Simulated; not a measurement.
# Single-point calculation of C5H5Li

System: C5H5Li.
Method: RKS PBE-D4/def2-TZVP.

The geometry comes from this level: PBE0-D4/def2-SVP.

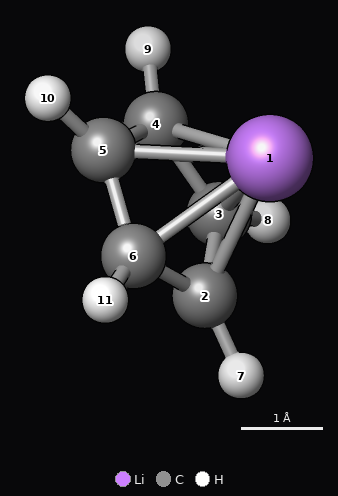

Fig. 1: The structure as given in the input (ball-and-stick view, seen at a tilt; atoms are numbered from 1 in the order of the input). Sticks mark near contacts. Bond lengths as drawn: C–C 1.42 Å, C–H 1.09 Å and C–Li 2.09 Å.

## Input file
```yaml
crystal:
  periodic: [false, false, false]
  atoms:
    - {symbol: Li, position_ang: [-0.025400, 0.018779, -1.561371]}
    - {symbol: C, position_ang: [-0.910432, 0.785978, 0.169976]}
    - {symbol: C, position_ang: [0.469562, 1.110015, 0.151219]}
    - {symbol: C, position_ang: [1.203909, -0.102382, 0.125417]}
    - {symbol: C, position_ang: [0.277749, -1.175711, 0.126563]}
    - {symbol: C, position_ang: [-1.028961, -0.626668, 0.155333]}
    - {symbol: H, position_ang: [-1.735538, 1.498012, 0.212801]}
    - {symbol: H, position_ang: [0.892447, 2.115065, 0.177103]}
    - {symbol: H, position_ang: [2.290786, -0.193581, 0.127888]}
    - {symbol: H, position_ang: [0.527141, -2.237510, 0.130217]}
    - {symbol: H, position_ang: [-1.961253, -1.191986, 0.184865]}
basis:
  gaussian: {orbitals: def2-TZVP, initial_orbitals: start.molden}
hamiltonian: {xc: pbe, dispersion: d4}
scf: {omitted_lower_state_checks: [starts]}
output: {orbitals: {seedname: orbitals}}
```

Hardware: 4 threads of Arm Neoverse V2, 23 GiB of memory available, shared host.

Run as:
```bash
dft run in.yaml --threads 4 --pin off --events-out ev --progress --plain --max-ram 3916MiB
```

## The program's output
```
Functional definition: PBE
  name "PBE"
  cite "Perdew, Burke & Ernzerhof, Phys. Rev. Lett. 77, 3865 (1996) doi:10.1103/PhysRevLett.77.3865"
  parent pbe
  parameter kappa = 0.804
  parameter beta = 0.06672455060314922
  exchange = pbe_x(kappa = kappa, mu = beta*pi^2/3)
  correlation = pbe_c(beta = beta)
these checks for a lower state are left out or cut short: starts
1249 factors; their error is unknown
mean field evaluation 1: about -5465.8776 eV, gradient 8.8e0 eV
mean field evaluation 2: about -5465.9603 eV, gradient 7.5e-2 eV
mean field evaluation 4: about -5465.9340 eV, gradient 5.3e-4 eV
mean field -5465.93402298 eV, -200.8693704014 hartree, gradient 1.7e-5 eV, S^2 0.000000; 0 other end points of the search recorded, 0 dependent functions left out
reference -5465.93406986 eV, -200.8693721242 hartree; 19, 19 occupied and 180, 180 virtual orbitals, 1249 factors
Total energy: -5466.14853335 eV, -200.8772535121 hartree
Checks for a lower state left out: starts
```

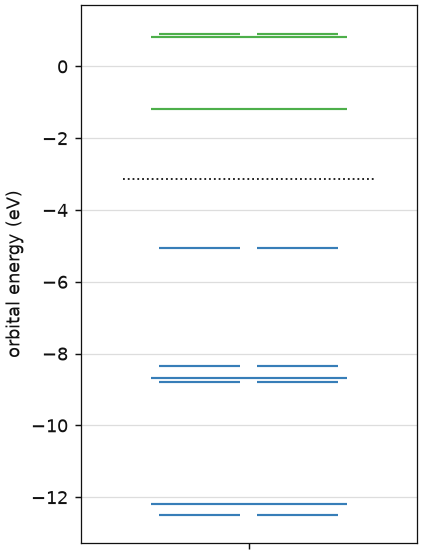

Fig. 2: Orbital energies near the frontier; the dotted line parts filled from empty levels, and levels within 0.02 eV of each other stand side by side. Highest filled −5.05 eV, lowest empty −1.20 eV, 3.85 eV apart.

## Summary

| quantity | value |
| --- | --- |
| outcome | converged |
| total energy | −5466.1485 eV |
| mean-field energy | −5465.9341 eV |
| dispersion energy | −0.2145 eV |
| SCF solution under orbital rotations | stable |
| HOMO | −5.05 eV |
| LUMO | −1.20 eV |
| wall time | 1.6 s (CPU time 6 s) |
| peak memory | 0.23 GiB |
